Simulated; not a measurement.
**Single-point calculation of MgO (charge +0.25)**

System: MgO (16 atoms in the cell, total charge +0.25).
Method: DFT PBE, scalar-relativistic, plane waves, PAW, no spin polarisation.

The structure derives from a Materials Project entry. Figures and captions count atoms from 1; the log counts them from 0 in places.

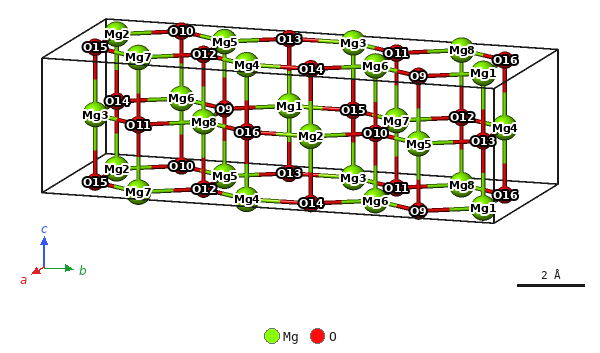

**Figure 1.** The input geometry (ball-and-stick view of the cell 2 times as large as that of the calculation, set on its symmetry axes, seen slightly off an axis; atoms are numbered from 1 in the order of the input). Near neighbours in the crystal (not all of them lie inside the picture): Mg has 5 O at 2.00 to 2.08 Å; O has 5 Mg at 2.00 to 2.08 Å.

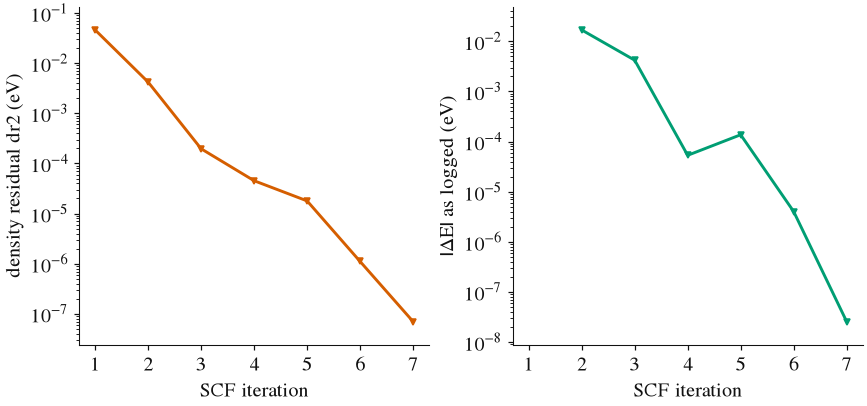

**Figure 2.** Convergence of the self-consistent field: density residual dr2 and size of the energy change against the SCF iteration. The residual falls at every step.

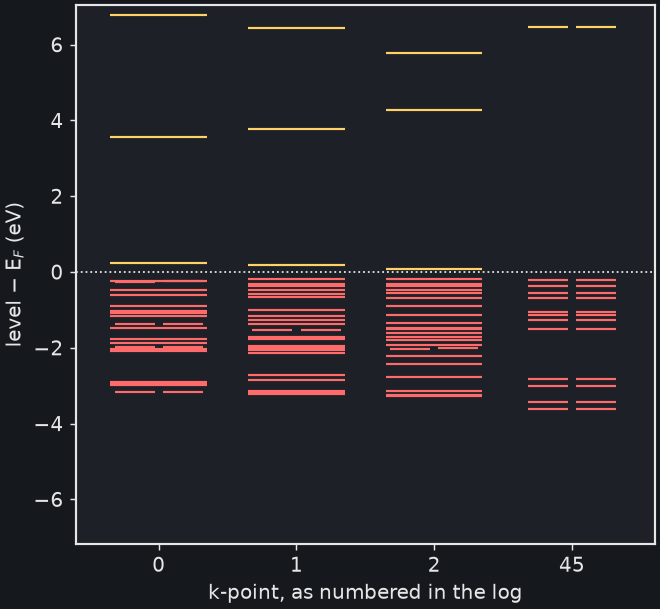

**Figure 3.** Kohn–Sham levels near the Fermi level (dotted) at the few k-points that the log prints; levels within 0.02 eV of each other stand side by side. The system is metallic on the full mesh.

These pictures come from the run below.

The input
```yaml
crystal:
  lattice:
    - [0.0, 0.0, 4.15478268]
    - [-6.12911966, 0.0, 0.0]
    - [3.06455983, -7.19588289, -2.07739134]
  atoms:
    - { symbol: Mg, position: [0.07077674, 0.40449992, 0.14155348] }
    - { symbol: Mg, position: [0.92922326, 0.59550008, 0.85844652] }
    - { symbol: Mg, position: [0.42922326, 0.26294644, 0.85844652] }
    - { symbol: Mg, position: [0.57077674, 0.73705356, 0.14155348] }
    - { symbol: Mg, position: [0.69007739, 0.35378801, 0.38015478] }
    - { symbol: Mg, position: [0.30992261, 0.64621199, 0.61984523] }
    - { symbol: Mg, position: [0.80992262, 0.97363324, 0.61984523] }
    - { symbol: Mg, position: [0.19007738, 0.02636676, 0.38015476] }
    - { symbol: O, position: [0.19016132, 0.35466462, 0.38032264] }
    - { symbol: O, position: [0.80983868, 0.64533538, 0.61967736] }
    - { symbol: O, position: [0.30983868, 0.97434198, 0.61967736] }
    - { symbol: O, position: [0.69016132, 0.02565802, 0.38032264] }
    - { symbol: O, position: [0.57076556, 0.40068755, 0.14153112] }
    - { symbol: O, position: [0.42923444, 0.59931245, 0.85846888] }
    - { symbol: O, position: [0.92923444, 0.25915643, 0.85846888] }
    - { symbol: O, position: [0.07076556, 0.74084357, 0.14153112] }
total_charge: 0.25
basis:
  ecutwfc: 500
  fft_grid_basis: typed
kpoints:
  mp_grid: { grid: [6, 6, 6] }
hamiltonian:
  xc: pbe
scf:
  occupations: { method: gaussian, width: 0.05 }
output:
  forces: true
  stress: true
  eigenvalues: true
  bader: true
  write_density: true
  volumetric_format: npy
```

Launched with:
```bash
dft run input.yaml --threads 4 --pin off --max-ram 8192MiB --backend cpu --events-out ev --progress --plain --runs-dir out
```

What the program printed
```
Engine: dft, x86_64-unknown-linux-gnu
Pseudopotentials: kind: paw
Pseudopotential: Mg, paw, valence charge 10, recommended cutoff 420 eV (normal), Mg.paw
Pseudopotential: O, paw, valence charge 6, recommended cutoff 420 eV (normal), O.paw
Functional definition: PBE
  parameter kappa = 0.804
  parameter beta = 0.06672455060314922
  exchange = pbe_x(kappa = kappa, mu = beta*pi^2/3)
  correlation = pbe_c(beta = beta)
Crystal: 16 atoms, lattice volume = 183.244 Å³
Basis set: ecut = 500 eV, 4671 PW (Γ), exchange–correlation on 64×90×120 points (8 copies of the dense FFT grid, shifted against one another)
Bands: 80, of which v1, the nominal top of the filled ones, is band 64 counted from 1 (63 counted from 0)
Symmetry: 8 space group operations
Space group: Ibam (ITA 72), of the structure as read, at distance tolerance 5.7e-5 Å
k-points: 46 of 216
Non-local potential: Mg, projectors of the file, l = 0: 3, l = 1: 2, l = 2: 1
Non-local potential: O, projectors of the file, l = 0: 2, l = 1: 2, l = 2: 1
PAW form: soft (Blöchl's): semilocal exchange-correlation on the pseudo side does not see the compensation charge
PAW one-centre angular grid: Mg, 110 points (default); XC on 64 Gauss nodes
PAW one-centre angular grid: O, 110 points (default); XC on 64 Gauss nodes
Initial density: superposition of atomic densities (neutral atoms scaled as one to the charged cell's electrons: chi_scale 0, normalization atom), corrected by the library's trained network
Initial wavefunctions: pseudopotential atomic-orbital guess
Functional: x = pbe(κ = 0.804, μ = 0.2195149727645171), c = pbe(β = 0.06672455060314922)
SCF iter   1: F=—  HF=-19953.305667 eV  |F-HF|=—  |Δ(HF+E_count)|=         —  Δρ=6.78e-3  dr2=4.59e-2  ethr=1.77e-3  ⟨swp⟩=6.5  Hψ=15664  notcnv=0  defer=156
preconditioner: auto → LDOS  [metal: Δε(μ)=0.021 eV  Ē_g=14.777 eV  σ=0.050 eV  W_gap=0.24  n_scr=50 (ndim 8)  ℏωp=21.9 eV  f_vac=0.109  D(μ)=3.39/eV (n_scr^D=20)  β→1.0]
SCF iter   2: F=—  HF=-19953.288773 eV  |F-HF|=—  |Δ(HF+E_count)|=   1.69e-2  Δρ=2.26e-3  dr2=4.19e-3  ethr=3.59e-5  ⟨swp⟩=2.0  Hψ=7482  notcnv=0  defer=430
SCF iter   3: F=—  HF=-19953.284565 eV  |F-HF|=—  |Δ(HF+E_count)|=   4.21e-3  Δρ=3.44e-4  dr2=1.96e-4  ethr=3.28e-6  ⟨swp⟩=2.0  Hψ=6318  notcnv=0  defer=430
SCF iter   4: F=—  HF=-19953.284512 eV  |F-HF|=—  |Δ(HF+E_count)|=   5.33e-5  Δρ=1.17e-4  dr2=4.52e-5  ethr=1.53e-7  ⟨swp⟩=2.0  Hψ=5821  notcnv=0  defer=430
SCF iter   5: F=—  HF=-19953.284648 eV  |F-HF|=—  |Δ(HF+E_count)|=   1.37e-4  Δρ=7.41e-5  dr2=1.79e-5  ethr=3.54e-8  ⟨swp⟩=2.0  Hψ=4347  notcnv=0  defer=430
SCF iter   6: F=—  HF=-19953.284644 eV  |F-HF|=—  |Δ(HF+E_count)|=   4.03e-6  Δρ=1.77e-5  dr2=1.11e-6  ethr=1.40e-8  ⟨swp⟩=2.0  Hψ=4315  notcnv=0  defer=430
SCF iter   7: F=-19953.284644 eV  HF=-19953.284644 eV  |F-HF|=5.10e-8  |Δ(HF+E_count)|=   2.57e-8  Δρ=7.09e-6  dr2=7.03e-8  ethr=7.83e-11  ⟨swp⟩=12.3  Hψ=20157  notcnv=0
SCF 1 converged in 7 iterations: F = -19953.284644 eV  dr2 = 7.03e-8
  greatest PAW one-centre occupation: 1.000 electrons in one spin orbital (limit 2), on the Mg atom at site 7 (counted from 0), in its partial waves of l = 0
SCF converged after 7 iterations
Free energy (F): -19953.284644 eV
Harris-Foulkes:  -19953.284644 eV  (|F-HF|=5.10e-8)
Internal energy: -19953.280265 eV  (E = F + TS)
E sigma→0 (E₀):  -19953.282455 eV
Entropy (-TS):   -0.004379 eV (-0.274 meV/atom)
Fermi energy:    5.427910 eV
--- Per-component energies (eV) ---
  E_band       = -2642.980686
  E_kinetic    = 2036.800887
  E_local      = -15569.350018  (includes V_loc(G=0)·N_el)
  E_nonlocal   = 1144.454996
  E_hartree    = 5657.962069
  E_xc         = -836.600723
  E_vxc        = -1071.538633  (∫ρ·V_xc dr)
  E_paw        = -3600.073003  (= ΣΔE_a)
  E_vpaw       = -499.271573  (= ΣTr[D̂ρ^β])
  E_aug_tail   = 0.008179  (compensation charges beyond the density's cutoff)
  E_ewald      = -8786.482653
  E_smearing   = -0.004379  (= −TS)
  E_closure    = -0.000000  (closes the sum)
  E_deformation_potential = 3.742071  (in the stress; not in F)
  Σ components = -19953.284644   (vs F -19953.284644, Δ=0.00e0)
--- Forces (eV/Å), atoms counted from 1 ---
  atom   1  Mg     0.04574423     0.00933360    -0.00000000
  atom   2  Mg    -0.04574423    -0.00933360     0.00000000
  atom   3  Mg     0.04574423    -0.00933360    -0.00000000
  atom   4  Mg    -0.04574423     0.00933360     0.00000000
  atom   5  Mg    -0.02177215     0.04139527     0.00000000
  atom   6  Mg     0.02177215    -0.04139527    -0.00000000
  atom   7  Mg    -0.02177215    -0.04139527     0.00000000
  atom   8  Mg     0.02177215     0.04139527    -0.00000000
  atom   9  O     -0.00035648     0.00072612     0.00000000
  atom  10  O      0.00035648    -0.00072612    -0.00000000
  atom  11  O     -0.00035648    -0.00072612     0.00000000
  atom  12  O      0.00035648     0.00072612    -0.00000000
  atom  13  O      0.06812105    -0.01889995    -0.00000000
  atom  14  O     -0.06812105     0.01889995     0.00000000
  atom  15  O      0.06812105     0.01889995     0.00000000
  atom  16  O     -0.06812105    -0.01889995    -0.00000000
  max |Σ_I F_I| component: 1.39e-17 eV/Å
--- Stress (GPa, compression-positive) ---
        4.821300       0.000000      -0.000000
        0.000000       5.093605       0.000000
       -0.000000       0.000000       6.375822
  P = ⅓ Tr σ = 5.4302 GPa (54.302 kbar)
--- Band table (eV; the first three rows and the last of 46) ---
  k-point 0: bands = ["-66.6026", "-66.5964", "-66.5963", "-66.5946", "-66.4180", "-66.4135", "-66.4132", "-66.4094", "-33.4208", "-33.4135", "-33.4042", "-33.3934", "-33.3689", "-33.3626", "-33.3425", "-33.3424", "-33.3350", "-33.3264", "-33.3213", "-33.3174", "-33.1983", "-33.1975", "-33.1964", "-33.1907", "-33.1855", "-33.1746", "-33.1739", "-33.1721", "-33.1708", "-33.1692", "-33.1600", "-33.1463", "-11.2011", "-10.5156", "-10.4911", "-10.3963", "-10.2443", "-9.9553", "-9.8562", "-9.8245", "2.2570", "2.2614", "2.4420", "2.5006", "2.5298", "3.3414", "3.3870", "3.4361", "3.4536", "3.5582", "3.6621", "3.9433", "4.0574", "4.0588", "4.2549", "4.3422", "4.3893", "4.5335", "4.8186", "4.9434", "5.1741", "5.1778", "5.1951", "5.6672", "9.0031", "12.2089", "12.7495", "13.2657", "15.0020", "15.0300", "15.5060", "15.5187", "15.7350", "15.8274", "16.0032", "16.3787", "16.3939", "16.8228", "17.5903", "17.8811"]
  k-point 1: bands = ["-66.6026", "-66.5964", "-66.5963", "-66.5946", "-66.4180", "-66.4135", "-66.4132", "-66.4094", "-33.4208", "-33.4135", "-33.4042", "-33.3934", "-33.3689", "-33.3628", "-33.3424", "-33.3424", "-33.3352", "-33.3263", "-33.3213", "-33.3171", "-33.1983", "-33.1975", "-33.1965", "-33.1907", "-33.1854", "-33.1745", "-33.1740", "-33.1721", "-33.1707", "-33.1692", "-33.1600", "-33.1463", "-11.1755", "-10.6657", "-10.4253", "-10.3577", "-10.2002", "-9.9640", "-9.8812", "-9.8143", "2.2185", "2.2686", "2.2900", "2.5762", "2.7117", "3.3031", "3.3621", "3.4193", "3.4719", "3.6615", "3.7249", "3.8920", "3.9016", "4.0624", "4.1681", "4.2663", "4.4363", "4.7662", "4.8500", "4.9442", "5.0480", "5.1204", "5.2379", "5.6238", "9.2030", "11.8600", "12.8093", "13.4117", "14.7594", "15.0732", "15.4569", "15.5033", "15.5666", "15.7493", "16.2678", "16.4084", "16.8939", "17.0653", "17.5215", "17.7649"]
  k-point 2: bands = ["-66.6026", "-66.5964", "-66.5963", "-66.5946", "-66.4180", "-66.4135", "-66.4132", "-66.4094", "-33.4208", "-33.4135", "-33.4043", "-33.3934", "-33.3690", "-33.3630", "-33.3423", "-33.3423", "-33.3355", "-33.3260", "-33.3214", "-33.3167", "-33.1983", "-33.1976", "-33.1966", "-33.1907", "-33.1852", "-33.1744", "-33.1743", "-33.1720", "-33.1707", "-33.1693", "-33.1600", "-33.1463", "-11.1021", "-10.8267", "-10.4637", "-10.2473", "-10.1207", "-9.9867", "-9.9309", "-9.8052", "2.1553", "2.1799", "2.2934", "2.6463", "2.9942", "3.2051", "3.4073", "3.4257", "3.5115", "3.6203", "3.7204", "3.8104", "3.9213", "3.9536", "4.0690", "4.2809", "4.5397", "4.7506", "4.8714", "4.9504", "5.0473", "5.1161", "5.2488", "5.4979", "9.7070", "11.2105", "12.8537", "13.6353", "14.4705", "15.0145", "15.2596", "15.2848", "15.4421", "16.1993", "16.6849", "16.7690", "17.2289", "17.2967", "17.4819", "17.7047"]
  k-point 45: bands = ["-66.5986", "-66.5986", "-66.5963", "-66.5963", "-66.4135", "-66.4135", "-66.4135", "-66.4135", "-33.4155", "-33.4155", "-33.4089", "-33.4089", "-33.3693", "-33.3693", "-33.3408", "-33.3408", "-33.3276", "-33.3276", "-33.3211", "-33.3211", "-33.2035", "-33.2035", "-33.2033", "-33.2033", "-33.1776", "-33.1776", "-33.1776", "-33.1776", "-33.1529", "-33.1529", "-33.1528", "-33.1528", "-10.3601", "-10.3601", "-10.3252", "-10.3252", "-10.2623", "-10.2623", "-10.0426", "-10.0426", "1.8162", "1.8162", "2.0063", "2.0063", "2.4105", "2.4105", "2.6058", "2.6058", "3.9182", "3.9182", "4.1565", "4.1565", "4.2978", "4.2978", "4.3622", "4.3622", "4.7342", "4.7342", "4.8735", "4.8735", "5.0483", "5.0483", "5.2168", "5.2168", "11.8837", "11.8837", "12.9530", "12.9530", "13.0546", "13.0546", "14.2041", "14.2041", "15.9170", "15.9170", "17.5969", "17.5969", "17.9574", "17.9574", "18.0853", "18.0853"]
--- Bader charges: 16 sites ---
  site symbol  charge [e]  shift [e]
     0     Mg      1.7120     0.0049
     1     Mg      1.7120     0.0049
     2     Mg      1.7121     0.0049
     3     Mg      1.7121     0.0049
     4     Mg      1.7125     0.0054
     5     Mg      1.7125     0.0054
     6     Mg      1.7125     0.0054
     7     Mg      1.7125     0.0054
     8      O     -1.6818     0.0053
     9      O     -1.6818     0.0053
    10      O     -1.6818     0.0053
    11      O     -1.6818     0.0053
    12      O     -1.6803     0.0051
    13      O     -1.6803     0.0051
    14      O     -1.6802     0.0051
    15      O     -1.6802     0.0051
  estimated error of the sums over rays = 3.4e-4 e
```

Key numbers

```csv
quantity,value
outcome,converged
space group (tolerance 0.01 Å),Ibam (72)
electrons treated,127.750
free energy,−19953.2846 eV
Fermi energy,5.428 eV
gap on the k-point mesh,none (metallic)
pressure,5.43 GPa
largest force (length of the vector),0.071 eV/Å
hardware,"4 threads of Intel Xeon (Granite Rapids), 32 GiB of memory available, shared host"
wall time,29 s (CPU time 1.9 min)
peak memory,1 GiB
```
